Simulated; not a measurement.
Ionisation ladder of plutonium, from Pu I to Pu XXII. Each ion is in the ground configuration listed by NIST, and IE = E(next ion) - E(this ion). Calculated with a radial shooting solver on a logarithmic mesh with Libxc functionals: scalar-relativistic Kohn-Sham, BLYP, spin-polarised, spherical densities, finite nucleus; open shells are filled with parallel spins first (spin-orbit coupling, left out, can overturn this in heavy ions); Fermi nuclear charge, rms radius 5.8948 fm.

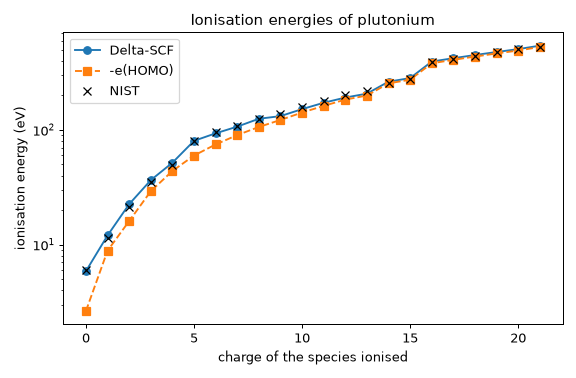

| species | configuration | E (hartree) | IE, Delta-SCF (eV) | IE, NIST (eV) | kind | error (eV) |
|---|---|---|---|---|---|---|
| Pu I | [Rn] 5f6 7s2 | -29550.5992 | 5.883 | 6.026 | exp. | -0.142 |
| Pu II | [Rn] 5f6 7s1 | -29550.3830 | 12.045 | 11.5 | semi-emp. | +0.545 |
| Pu III | [Rn] 5f6 | -29549.9404 | 22.549 | 21.1 | semi-emp. | +1.449 |
| Pu IV | [Rn] 5f5 | -29549.1117 | 36.498 | 35.0 | semi-emp. | +1.498 |
| Pu V | [Rn] 5f4 | -29547.7704 | 51.800 | 49 | theory | +2.800 |
| Pu VI | [Rn] 5f3 | -29545.8668 | 80.298 | 80 | theory | +0.298 |
| Pu VII | [Hg] 5f3 6p5 | -29542.9159 | 93.396 | 95 | theory | -1.604 |
| Pu VIII | [Hg] 5f3 6p4 | -29539.4837 | 106.82 | 109 | theory | -2.2 |
| Pu IX | [Hg] 5f3 6p3 | -29535.5583 | 125.06 | 124 | theory | +1.1 |
| Pu X | [Hg] 5f3 6p2 | -29530.9625 | 131.89 | 139 | theory | -7.1 |
| Pu XI | [Hg] 5f2 6p2 | -29526.1158 | 151.80 | 159 | theory | -7.2 |
| Pu XII | [Hg] 5f1 6p2 | -29520.5374 | 172.43 | 179 | theory | -6.6 |
| Pu XIII | [Hg] 6p2 | -29514.2006 | 191.39 | 200 | theory | -8.6 |
| Pu XIV | [Hg] 6p1 | -29507.1671 | 207.03 | 219 | theory | -12.0 |
| Pu XV | [Hg] | -29499.5590 | 263.15 | 258 | theory | +5.2 |
| Pu XVI | [Xe] 4f14 5d10 6s1 | -29489.8882 | 282.78 | 278 | theory | +4.8 |
| Pu XVII | [Xe] 4f14 5d10 | -29479.4961 | 394.07 | 389 | theory | +5.1 |
| Pu XVIII | [Xe] 4f14 5d9 | -29465.0142 | 421.48 | 416 | theory | +5.5 |
| Pu XIX | [Xe] 4f14 5d8 | -29449.5249 | 449.24 | 444 | theory | +5.2 |
| Pu XX | [Xe] 4f14 5d7 | -29433.0158 | 477.30 | 474 | theory | +3.3 |
| Pu XXI | [Xe] 4f14 5d6 | -29415.4752 | 505.68 | 503 | theory | +2.7 |
| Pu XXII | [Xe] 4f14 5d5 | -29396.8916 | 542.11 | 532 | theory | +10.1 |

Reference values: NIST Atomic Spectra Database (exp. = measured, semi-emp. = semi-empirical, theory = theoretical value adopted there). The ionisation energy per charge of the ion left behind rises most, in proportion, at Pu XVII ([Xe] 4f14 5d10), from 17.674 to 23.181 eV. Against the entries that are not theoretical the mean signed error is +3.4 % and the largest +6.9 %. Open shells are spherical and high-spin; term and fine-structure splittings are not resolved. Spin-orbit splitting is averaged out at the scalar-relativistic level.

Cost: 23 timed runs behind this took 0.28 to 0.39 s of wall time each (median 0.33 s), on one thread (processor not recorded).
